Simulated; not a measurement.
# Al3FeCo2: a trial structure relaxed, part 2 of 3

Where does this trial cell of Al3FeCo2 go when cell and atoms are let free?

DFT PBE, scalar-relativistic, plane waves, PAW. Earlier steps stand in the parts before.

### 3 Rough relaxation on the coarse mesh

The input, input.yaml:

```yaml
crystal:
  lattice:
    - [2.97656496, 0.0, 0.0]
    - [0.0, 2.97656496, 0.0]
    - [0.0, 0.0, 8.92969489]
  atoms:
    - { symbol: Al, position: [0.0, 0.0, 0.83333333] }
    - { symbol: Al, position: [0.0, 0.0, 0.16666667] }
    - { symbol: Al, position: [0.0, 0.0, 0.5] }
    - { symbol: Fe, position: [0.5, 0.5, 0.0], spin: 4.0 }
    - { symbol: Co, position: [0.5, 0.5, 0.33333333], spin: 3.0 }
    - { symbol: Co, position: [0.5, 0.5, 0.66666667], spin: 3.0 }
basis:
  ecutwfc: 420
kpoints:
  mp_grid: { grid: [6, 6, 2] }
hamiltonian:
  xc: pbe
scf:
  occupations: { method: gaussian, width: 0.1 }
  lower_state_search: "off"
output:
  forces: true
  stress: true
  eigenvalues: true
  populations: true
magnetization:
  spin_polarized: true
relax:
  adjacent_minimum: "off"
  f_tol: 0.04
  max_steps: 70
  cell: { stress_tol: 0.4 }
```

The run is started by

```bash
$ dft run input.yaml --threads 1 --pin off --max-ram 2560MiB --backend cpu --events-out ev --progress --plain --runs-dir out
```

Log:

```text
Warning: RAYON_NUM_THREADS=1 ignored (pool sized by the plan → 1); use --threads N
Engine: dft, x86_64-unknown-linux-gnu
Pseudopotentials: kind: paw
Pseudopotential: Al, paw, valence charge 3, recommended cutoff 420 eV (normal), Al.paw
Pseudopotential: Fe, paw, valence charge 16, recommended cutoff 420 eV (normal), Fe.paw
Pseudopotential: Co, paw, valence charge 17, recommended cutoff 420 eV (normal), Co.paw
Functional definition: PBE
  parameter kappa = 0.804
  parameter beta = 0.06672455060314922
  exchange = pbe_x(kappa = kappa, mu = beta*pi^2/3)
  correlation = pbe_c(beta = beta)
Crystal: 6 atoms, lattice volume = 79.117 Å³
Basis set: ecut = 420 eV, 1497 PW (Γ), exchange–correlation on 40×40×120 points (8 copies of the dense FFT grid, shifted against one another)
Bands: 42, of which v1, the nominal top of the filled ones, is band 30 counted from 1 (29 counted from 0)
Symmetry: 16 space group operations
Space group: P4/mmm (ITA 123), of the structure as read, at distance tolerance 4.3e-5 Å
Magnetic group: BNS 123.339 (UNI 999), of the structure as read, at distance tolerance 4.3e-5 Å
k-points: 20 of 72
Non-local potential: Al, projectors of the file, l = 0: 2, l = 1: 2, l = 2: 1
Non-local potential: Fe, projectors of the file, l = 0: 3, l = 1: 2, l = 2: 3, l = 3: 1
Non-local potential: Co, projectors of the file, l = 0: 3, l = 1: 2, l = 2: 3, l = 3: 1
PAW form: soft (Blöchl's): semilocal exchange-correlation on the pseudo side does not see the compensation charge
PAW one-centre angular grid: Al, 110 points (default); XC on 64 Gauss nodes
PAW one-centre angular grid: Fe, 590 points (default); XC on 64 Gauss nodes
PAW one-centre angular grid: Co, 590 points (default); XC on 64 Gauss nodes
Initial density: superposition of atomic densities (chi_scale 0.1, normalization cell)
Starting moments: Σ|m| = 10 μB on 3 of 6 sites
Initial wavefunctions: pseudopotential atomic-orbital guess
Functional: x = pbe(κ = 0.804, μ = 0.2195149727645171), c = pbe(β = 0.06672455060314922)
SCF iter   1: F=—  HF=-16346.405073 eV  |F-HF|=—  |Δ(HF+E_count)|=         —  Δρ=1.69e-1 (↑9.09e-2 ↓1.69e-1)  dr2=1.25e1  dr2_m=1.13e1  M=4.836 μB ∫|m|=5.798 μB  β_m=0.30  ethr=3.10e-3  ⟨swp⟩=7.0  Hψ=6754  notcnv=0
preconditioner: auto → Kerker (q_TF=auto, 2.598 Å⁻¹)  [metal: Δε(μ)=0.025 eV  Ē_g=7.861 eV  σ=0.100 eV  W_gap=0.14  n_scr=26 (ndim 8)  ℏωp=24.7 eV  f_vac=0.000  D(μ)=5.26/eV (n_scr^D=56)]
spin=Collinear: Kerker preconditioning applied to the charge; magnetization (m = ρ↑ − ρ↓) channel mixes plain (no charge-response kernel on spin).
SCF iter   2: F=—  HF=-16347.193660 eV  |F-HF|=—  |Δ(HF+E_count)|=   7.89e-1  Δρ=1.88e-1 (↑1.30e-1 ↓1.88e-1)  dr2=5.69e1  dr2_m=9.94e0  M=5.032 μB ∫|m|=6.256 μB  β_m=0.30  ethr=3.10e-3  ⟨swp⟩=2.9  Hψ=3175  notcnv=0  defer=173
SCF iter   3: F=—  HF=-16345.944340 eV  |F-HF|=—  |Δ(HF+E_count)|=    1.25e0  Δρ=1.19e-1 (↑1.13e-1 ↓1.19e-1)  dr2=3.73e0  dr2_m=9.22e0  M=5.054 μB ∫|m|=6.326 μB  β_m=0.30  ethr=3.10e-3  ⟨swp⟩=2.4  Hψ=2726  notcnv=0  defer=172
Mixer restart at iter 3: flushing history
spin-set hold released at iteration 3 (the charge has settled, or the pull on large starting moments outlasts its swing): the magnetisation degrees of freedom join the quasi-Newton model from the next iteration; the mixer history was flushed
SCF iter   4: F=—  HF=-16346.820405 eV  |F-HF|=—  |Δ(HF+E_count)|=   8.76e-1  Δρ=1.22e-1 (↑9.74e-2 ↓1.22e-1)  dr2=2.20e1  dr2_m=5.66e0  M=4.562 μB ∫|m|=5.880 μB  β_m=0.40  ethr=3.10e-3  ⟨swp⟩=2.1  Hψ=2629  notcnv=0  defer=172
SCF iter   5: F=—  HF=-16349.840686 eV  |F-HF|=—  |Δ(HF+E_count)|=    3.02e0  Δρ=2.17e-1 (↑1.17e-1 ↓2.17e-1)  dr2=7.66e1  dr2_m=9.22e0  M=3.717 μB ∫|m|=4.605 μB  β_m=0.05  ethr=3.10e-3  ⟨swp⟩=3.2  Hψ=3301  notcnv=0  defer=172  recentre
SCF iter   6: F=—  HF=-16346.866461 eV  |F-HF|=—  |Δ(HF+E_count)|=    2.97e0  Δρ=8.76e-2 (↑7.45e-2 ↓8.76e-2)  dr2=3.07e0  dr2_m=4.39e0  M=4.242 μB ∫|m|=5.475 μB  β_m=0.15  ethr=3.10e-3  ⟨swp⟩=2.8  Hψ=3187  notcnv=0  defer=172
SCF iter   7: F=—  HF=-16347.461343 eV  |F-HF|=—  |Δ(HF+E_count)|=   5.95e-1  Δρ=4.92e-2 (↑4.92e-2 ↓4.32e-2)  dr2=1.37e-1  dr2_m=1.51e0  M=2.621 μB ∫|m|=4.048 μB  β_m=0.44  ethr=3.10e-3  ⟨swp⟩=2.0  Hψ=2166  notcnv=0  defer=172
SCF iter   8: F=—  HF=-16347.849558 eV  |F-HF|=—  |Δ(HF+E_count)|=   3.88e-1  Δρ=3.01e-2 (↑3.01e-2 ↓2.08e-2)  dr2=1.61e0  dr2_m=1.31e-1  M=0.618 μB ∫|m|=1.464 μB  β_m=0.43  ethr=2.33e-4  ⟨swp⟩=2.5  Hψ=2956  notcnv=0  defer=172
SCF iter   9: F=—  HF=-16347.825507 eV  |F-HF|=—  |Δ(HF+E_count)|=   2.41e-2  Δρ=2.07e-2 (↑2.07e-2 ↓2.04e-2)  dr2=1.28e0  dr2_m=8.68e-2  M=0.563 μB ∫|m|=1.302 μB  β_m=0.72  ethr=2.33e-4  ⟨swp⟩=2.1  Hψ=2365  notcnv=0  defer=179
SCF iter  10: F=—  HF=-16347.843023 eV  |F-HF|=—  |Δ(HF+E_count)|=   1.75e-2  Δρ=1.18e-2 (↑5.85e-3 ↓1.18e-2)  dr2=3.48e-1  dr2_m=1.50e-2  M=0.426 μB ∫|m|=0.705 μB  β_m=0.69  ethr=2.33e-4  ⟨swp⟩=2.0  Hψ=2370  notcnv=0  defer=179
SCF iter  11: F=—  HF=-16347.838323 eV  |F-HF|=—  |Δ(HF+E_count)|=   4.70e-3  Δρ=4.26e-3 (↑1.75e-3 ↓4.26e-3)  dr2=3.33e-2  dr2_m=1.81e-3  M=0.525 μB ∫|m|=0.725 μB  β_m=0.82  ethr=2.33e-4  ⟨swp⟩=2.0  Hψ=2170  notcnv=0  defer=179
SCF iter  12: F=—  HF=-16347.839462 eV  |F-HF|=—  |Δ(HF+E_count)|=   1.14e-3  Δρ=4.39e-3 (↑3.14e-3 ↓4.39e-3)  dr2=6.85e-2  dr2_m=1.99e-3  M=0.440 μB ∫|m|=0.760 μB  β_m=0.72  ethr=5.64e-5  ⟨swp⟩=1.4  Hψ=1789  notcnv=0  defer=184
SCF iter  13: F=—  HF=-16347.839655 eV  |F-HF|=—  |Δ(HF+E_count)|=   1.93e-4  Δρ=2.39e-3 (↑2.39e-3 ↓2.24e-3)  dr2=1.71e-3  dr2_m=3.21e-3  M=0.341 μB ∫|m|=0.927 μB  β_m=0.86  ethr=5.64e-5  ⟨swp⟩=1.7  Hψ=1751  notcnv=0  defer=184
SCF iter  14: F=—  HF=-16347.840747 eV  |F-HF|=—  |Δ(HF+E_count)|=   1.09e-3  Δρ=3.64e-3 (↑1.83e-3 ↓3.64e-3)  dr2=5.65e-3  dr2_m=5.11e-3  M=0.333 μB ∫|m|=0.980 μB  β_m=0.86  ethr=2.90e-6  ⟨swp⟩=1.3  Hψ=1545  notcnv=0  defer=184
SCF iter  15: F=—  HF=-16347.842038 eV  |F-HF|=—  |Δ(HF+E_count)|=   1.29e-3  Δρ=3.62e-3 (↑3.62e-3 ↓2.03e-3)  dr2=6.22e-3  dr2_m=4.29e-3  M=0.279 μB ∫|m|=1.038 μB  β_m=0.63  ethr=2.90e-6  ⟨swp⟩=2.0  Hψ=1997  notcnv=0  defer=184
SCF iter  16: F=—  HF=-16347.854539 eV  |F-HF|=—  |Δ(HF+E_count)|=   1.25e-2  Δρ=1.52e-2 (↑4.19e-3 ↓1.52e-2)  dr2=3.90e-1  dr2_m=2.44e-2  M=0.278 μB ∫|m|=1.377 μB  β_m=0.69  ethr=2.90e-6  ⟨swp⟩=2.1  Hψ=2822  notcnv=0  defer=184  recentre
SCF iter  17: F=—  HF=-16347.845641 eV  |F-HF|=—  |Δ(HF+E_count)|=   8.90e-3  Δρ=4.31e-3 (↑9.47e-4 ↓4.31e-3)  dr2=1.58e-2  dr2_m=4.41e-3  M=0.269 μB ∫|m|=1.235 μB  β_m=0.22  ethr=2.90e-6  ⟨swp⟩=2.0  Hψ=2918  notcnv=0  defer=184
SCF iter  18: F=—  HF=-16347.847001 eV  |F-HF|=—  |Δ(HF+E_count)|=   1.36e-3  Δρ=2.31e-3 (↑7.00e-4 ↓2.31e-3)  dr2=3.43e-3  dr2_m=1.46e-3  M=0.253 μB ∫|m|=1.356 μB  β_m=0.56  ethr=2.90e-6  ⟨swp⟩=2.0  Hψ=2191  notcnv=0  defer=187
SCF iter  19: F=—  HF=-16347.845614 eV  |F-HF|=—  |Δ(HF+E_count)|=   1.39e-3  Δρ=3.09e-3 (↑3.09e-3 ↓2.55e-3)  dr2=1.17e-2  dr2_m=4.16e-3  M=0.250 μB ∫|m|=1.666 μB  β_m=0.83  ethr=2.90e-6  ⟨swp⟩=2.1  Hψ=2705  notcnv=0  defer=187  recentre
SCF iter  20: F=—  HF=-16347.846448 eV  |F-HF|=—  |Δ(HF+E_count)|=   8.34e-4  Δρ=3.01e-3 (↑3.01e-3 ↓2.99e-3)  dr2=2.70e-2  dr2_m=2.84e-3  M=0.261 μB ∫|m|=1.263 μB  β_m=0.59  ethr=2.90e-6  ⟨swp⟩=2.2  Hψ=2853  notcnv=0  defer=187
SCF iter  21: F=—  HF=-16347.847156 eV  |F-HF|=—  |Δ(HF+E_count)|=   7.08e-4  Δρ=1.96e-3 (↑1.96e-3 ↓1.66e-3)  dr2=1.01e-2  dr2_m=9.26e-4  M=0.254 μB ∫|m|=1.349 μB  β_m=0.40  ethr=2.90e-6  ⟨swp⟩=1.9  Hψ=1870  notcnv=0  defer=187
SCF iter  22: F=—  HF=-16347.847494 eV  |F-HF|=—  |Δ(HF+E_count)|=   3.38e-4  Δρ=2.52e-4 (↑2.52e-4 ↓1.99e-4)  dr2=2.53e-5  dr2_m=3.41e-5  M=0.251 μB ∫|m|=1.498 μB  β_m=0.51  ethr=2.90e-6  ⟨swp⟩=2.0  Hψ=2051  notcnv=0  defer=187
SCF iter  23: F=—  HF=-16347.847561 eV  |F-HF|=—  |Δ(HF+E_count)|=   6.63e-5  Δρ=6.91e-5 (↑6.91e-5 ↓4.95e-5)  dr2=3.58e-6  dr2_m=1.99e-6  M=0.251 μB ∫|m|=1.484 μB  β_m=0.76  ethr=4.29e-8  ⟨swp⟩=2.0  Hψ=2198  notcnv=0  defer=187
SCF iter  24: F=—  HF=-16347.847563 eV  |F-HF|=—  |Δ(HF+E_count)|=   2.42e-6  Δρ=2.88e-5 (↑1.44e-5 ↓2.88e-5)  dr2=1.51e-6  dr2_m=1.10e-7  M=0.251 μB ∫|m|=1.478 μB  β_m=0.72  ethr=6.06e-9  ⟨swp⟩=2.0  Hψ=2139  notcnv=0  defer=187
SCF iter  25: F=—  HF=-16347.847563 eV  |F-HF|=—  |Δ(HF+E_count)|=   1.23e-8  Δρ=1.79e-5 (↑1.79e-5 ↓1.28e-5)  dr2=8.32e-7  dr2_m=3.53e-8  M=0.251 μB ∫|m|=1.477 μB  β_m=0.65  ethr=2.56e-9  ⟨swp⟩=1.5  Hψ=1542  notcnv=0  defer=187
iter 26 did not close the SCF: its close was put off for a magnetic moment that had not settled (scf_convergence_deferred on its scf_iter line)
SCF iter  26: F=-16347.847563 eV  HF=-16347.847563 eV  |F-HF|=8.17e-8  |Δ(HF+E_count)|=   1.63e-8  Δρ=6.01e-6 (↑3.08e-6 ↓6.01e-6)  dr2=8.59e-8  dr2_m=4.86e-9  M=0.251 μB ∫|m|=1.478 μB  β_m=0.66  ethr=1.69e-10  ⟨swp⟩=8.7  Hψ=6696  notcnv=0
SCF iter  27: F=-16347.847563 eV  HF=-16347.847563 eV  |F-HF|=2.30e-9  |Δ(HF+E_count)|=  8.37e-11  Δρ=1.42e-6 (↑8.34e-7 ↓1.42e-6)  dr2=3.00e-9  dr2_m=4.12e-10  M=0.251 μB ∫|m|=1.478 μB  ethr=1.46e-10  ⟨swp⟩=2.0  Hψ=3998  notcnv=0
WARN: the starting moments were not kept: 2 of 3 ended reversed and 1 kept their direction, counting a site from 0.1 of the cell's largest site moment. The largest reversed, site 5 (counted from 0, in the order of the report's site_moments_mub), started with +3.0 μB and closes at -2.7e-1 μB in its sphere. The net magnetisation is 2.5e-1 μB in size, at most 0.1 of the 10 μB that the starting moments add up to as vectors. The SCF closed on another magnetic arrangement than the starting moments describe; that does not show which of the two is lower. To try another start: change the starting moments (crystal.atoms[].spin, magnetization.per_species, magnetization.initial_magnetization, or on a non-collinear deck that types none of these the spinor_matrix: blocks that start its atoms; where the total moment is fixed, keep their sum and leave initial_magnetization as it is; typed ones take the place of any that the run laid by itself, positive ones on a crystal's lanthanoids without a Hubbard term where scf.initial_density.shell_occupations: [] is typed); see also scf.mixing.spin_hold.
SCF 1 converged in 27 iterations: F = -16347.847563 eV  dr2 = 3.00e-9
relax step   1: F+E_penalty+E_count = -16347.84756295 eV  Δ(F+E_penalty+E_count) = +0.000e0 eV  max|allowed force component| = 1.133e-1 eV/Å  Δτ_max = 0.0000 Å  P = -16.575 GPa  Ω = 79.117 Å³  (27 SCF iters, dr2 threshold 1.00e-7 eV, accepted)
[... 28 lines left out ...]
relax step   2: F+E_penalty+E_count = -16348.35473259 eV  Δ(F+E_penalty+E_count) = -5.072e-1 eV  max|allowed force component| = 2.119e-1 eV/Å  Δτ_max = 0.0071 Å  P = -4.389 GPa  Ω = 71.854 Å³  energy of the carried Pulay correction = +4.198e-3 eV  (17 SCF iters, dr2 threshold 6.00e-7 eV, accepted)
[... 24 lines left out ...]
relax step   3: F+E_penalty+E_count = -16348.38481533 eV  Δ(F+E_penalty+E_count) = -3.008e-2 eV  max|allowed force component| = 4.249e-2 eV/Å  Δτ_max = 0.0230 Å  P = +1.414 GPa  Ω = 69.447 Å³  energy of the carried Pulay correction = +5.680e-3 eV  (15 SCF iters, dr2 threshold 6.00e-7 eV, accepted)
[... 20 lines left out ...]
relax step   4: F+E_penalty+E_count = -16348.38710606 eV  Δ(F+E_penalty+E_count) = -2.291e-3 eV  max|allowed force component| = 1.389e-2 eV/Å  Δτ_max = 0.0051 Å  P = -0.055 GPa  Ω = 70.010 Å³  energy of the carried Pulay correction = +5.329e-3 eV  (12 SCF iters, dr2 threshold 6.00e-7 eV, accepted)
[... 15 lines left out ...]
relax step   5: F+E_penalty+E_count = -16348.38327575 eV  Δ(F+E_penalty+E_count) = +3.830e-3 eV  max|allowed force component| = 1.403e-2 eV/Å  Δτ_max = 0.0000 Å  P = -0.092 GPa  Ω = 70.010 Å³  stress off target by 9.39e-2 GPa  SCF on the basis re-selected at this cell (its energy is not comparable with the rows above)  (8 SCF iters)
basis re-selected at this cell: Δ(F+E_penalty+E_count) = +3.830e-3 eV, ΔP = -0.037 GPa vs the last step (what re-selecting the basis moved, of the pressure what is left beyond the Pulay correction that the steps carried, after the strain that the cell walked since its last selection, with what the two solves' SCF thresholds leave and, on support functions, any second-order correction that the steps lacked; it is no measure of the basis error at this ecutwfc). This SCF's stress stands 9.39e-2 GPa from its target on what of the cell is left free (relax.cell.stress_tol is 4.00e-1 GPa) and its largest allowed force component is 1.40e-2 eV/Å (relax.f_tol is 4.00e-2 eV/Å): within both
SCF converged after 8 iterations
Magnetization: 0.3056 μB (29.6528 up, 29.3472 down)
Absolute magnetization: 0.6557 μB (∫|ρ↑−ρ↓|, with the PAW one-centre terms)
Spin contamination: 0.0680 ħ² per cell (⟨S²⟩ above its minimum at these occupations)
Per-site moments (μB) at R_I (Å): [(-0.007841558764609746, 1.0164089555954423), (-0.007841558764609742, 1.0164089555954419), (0.003959094396071648, 1.0181496267403822), (0.4417812279374425, 1.0164089555954419), (-0.06746370290725881, 1.0181496267403822), (-0.06746370290725864, 1.0181496267403825)]
Free energy (F): -16348.383276 eV
Harris-Foulkes:  -16348.383276 eV  (|F-HF|=9.06e-10)
Internal energy: -16348.366393 eV  (E = F + TS)
E sigma→0 (E₀):  -16348.374834 eV
Entropy (-TS):   -0.016883 eV (-2.814 meV/atom)
Fermi energy:    14.202013 eV
--- Per-component energies (eV) ---
  E_band       = -816.480677
  E_kinetic    = 1348.704625
  E_local      = -10101.689392  (includes V_loc(G=0)·N_el)
  E_nonlocal   = 1158.283579
  E_hartree    = 4365.820614
  E_xc         = -561.648078
  E_vxc        = -657.732832  (∫ρ·V_xc dr)
  E_paw        = -5803.251722  (= ΣΔE_a)
  E_vpaw       = -1295.690114  (= ΣTr[D̂ρ^β])
  E_aug_tail   = 0.000819  (compensation charges beyond the density's cutoff)
  E_ewald      = -6754.586839
  E_smearing   = -0.016883  (= −TS)
  E_closure    = -0.000000  (closes the sum)
  Σ components = -16348.383276   (vs F -16348.383276, Δ=0.00e0)
--- Forces (eV/Å), atoms counted from 1 ---
  atom   1  Al     0.00000000    -0.00000000     0.01403327
  atom   2  Al    -0.00000000     0.00000000    -0.01403327
  atom   3  Al    -0.00000000    -0.00000000     0.00000000
  atom   4  Fe     0.00000000     0.00000000     0.00000000
  atom   5  Co     0.00000000    -0.00000000     0.00774668
  atom   6  Co    -0.00000000     0.00000000    -0.00774668
  max |Σ_I F_I| component: 1.73e-18 eV/Å
--- Stress (GPa, compression-positive) ---
       -0.093874       0.000000      -0.000000
        0.000000      -0.093874       0.000000
       -0.000000       0.000000      -0.088167
  P = ⅓ Tr σ = -0.0920 GPa (-0.920 kbar)
--- Band table (eV; the first three rows and the last of 40) ---
  k-point 0 ↑: bands = ["-80.3500", "-80.3484", "-72.2317", "-43.6897", "-43.6673", "-43.6340", "-43.6340", "-43.6322", "-43.6322", "-38.3378", "-38.2944", "-38.2944", "3.4628", "5.4982", "5.5231", "10.2825", "10.2927", "11.5385", "11.5448", "11.9190", "12.1736", "12.8569", "12.8569", "13.0866", "13.0866", "13.5679", "13.6300", "13.7874", "13.7874", "14.1172", "15.0774", "15.3956", "20.4120", "20.4282", "20.4282", "22.8797", "22.9164", "22.9468", "22.9468", "22.9649", "22.9649", "23.2584"]
[... 3 lines left out ...]
--- Relaxed structure (4 steps of the walk, 4 accepted, 1 SCFs on fresh bases) ---
  F+E_penalty+E_count = -16348.38327575 eV   max|allowed force component| = 1.403e-2 eV/Å   (the final SCF, on the basis selected at the relaxed cell)
  cell:  # Å, volume = 70.0103 Å³
    - [2.856934933761233, 1.0015239300389304e-34, 1.8256946641334673e-34]
    - [-3.0045717901167913e-34, 2.856934933761233, -1.1475795031696078e-34]
    - [7.480131860854956e-34, -3.4427385133642055e-34, 8.577508182750744]
  atoms:
    - { symbol: Al, position: [7.539891552416655e-33, -6.697782328911785e-36, 0.8355230081030404] }
    - { symbol: Al, position: [7.588418880988393e-33, 8.467007849756397e-36, 0.16447699189695952] }
    - { symbol: Al, position: [-6.619220290902844e-33, -1.6807642448023898e-35, 0.4999999999999999] }
    - { symbol: Fe, position: [0.49999999999999994, 0.49999999999999994, 8.094357726971223e-21] }
    - { symbol: Co, position: [0.49999999999999994, 0.49999999999999994, 0.3346652779749239] }
    - { symbol: Co, position: [0.49999999999999994, 0.49999999999999994, 0.6653347220250759] }
--- Löwdin populations: 6 sites ---
  site symbol       q [e]    m [muB]
     0     Al      3.1650    -0.0189
     1     Al      3.1650    -0.0189
     2     Al      3.2152     0.0117
     3     Fe     15.7340     0.4613
     4     Co     16.6032    -0.0667
     5     Co     16.6032    -0.0667
  spilling = 0.008718 (of n_electrons = 59.000000)
```

Run time: 32 s. Hardware: 1 thread of Intel Xeon 6975P-C (Granite Rapids), shared host; peak memory 0.5 GiB.

Relaxation path:

| step | energy from step 1 (eV/cell) | largest force component (eV/Å) | pressure (GPa) | volume (Å³) |
| --- | --- | --- | --- | --- |
| 1 | 0.0000 | 0.1133 | -16.57 | 79.12 |
| 2 | -0.5072 | 0.2119 | -4.39 | 71.85 |
| 3 | -0.5373 | 0.0425 | 1.41 | 69.45 |
| 4 | -0.5395 | 0.0139 | -0.06 | 70.01 |
| 5 | -0.5357 | 0.0140 | -0.09 | 70.01 |

Step 1 is the start. Step 5 repeats the geometry before it on a plane-wave basis chosen anew for that cell, so its energy need not be comparable with the rows above.

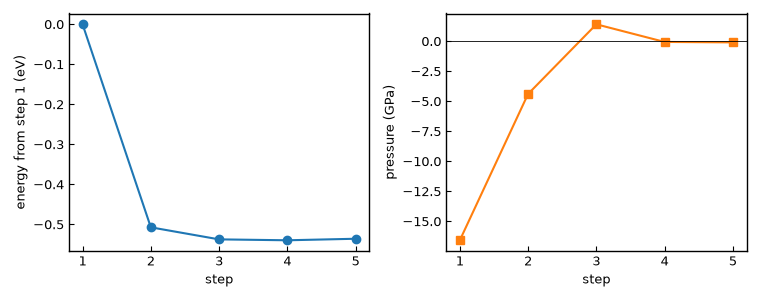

Energy and pressure along the relaxation.

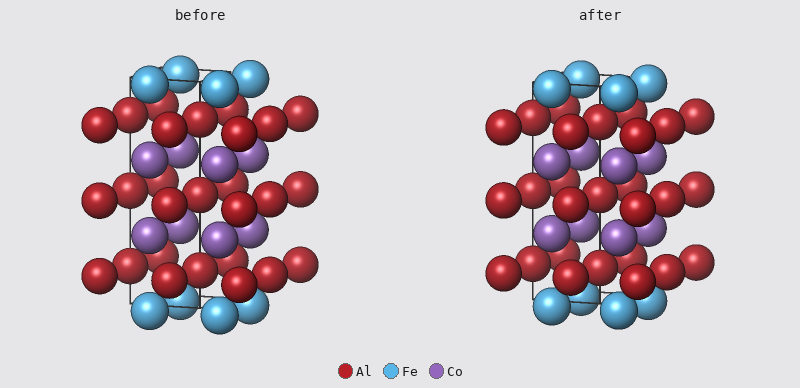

The structure before (left) and after (right) the relaxation, drawn at the same scale.

|  | before | after | change |
| --- | --- | --- | --- |
| a (Å) | 2.977 | 2.857 | -4.0 % |
| b (Å) | 2.977 | 2.857 | -4.0 % |
| c (Å) | 8.930 | 8.578 | -3.9 % |
| volume (Å³/atom) | 13.19 | 11.67 | -11.5 % |
| shortest distance (Å) | 2.578 | 2.464 | -4.4 % |
| space group (0.01 Å) | P4/mmm | P4/mmm | same |

Forces and stress were held to the start's 16 operations: a distortion of lower symmetry was not tested.

Site by site:

```csv
atom,moment in the atom's sphere (μB),Löwdin electrons
Al1,-0.01,3.17
Al2,-0.01,3.17
Al3,0.00,3.22
Fe4,0.44,15.73
Co5,-0.07,16.60
Co6,-0.07,16.60
```

The Löwdin counts miss 0.51 of the 59 electrons, which the atomic orbitals do not span, so they are no charges.

(Part 2 of 3 ends here.)
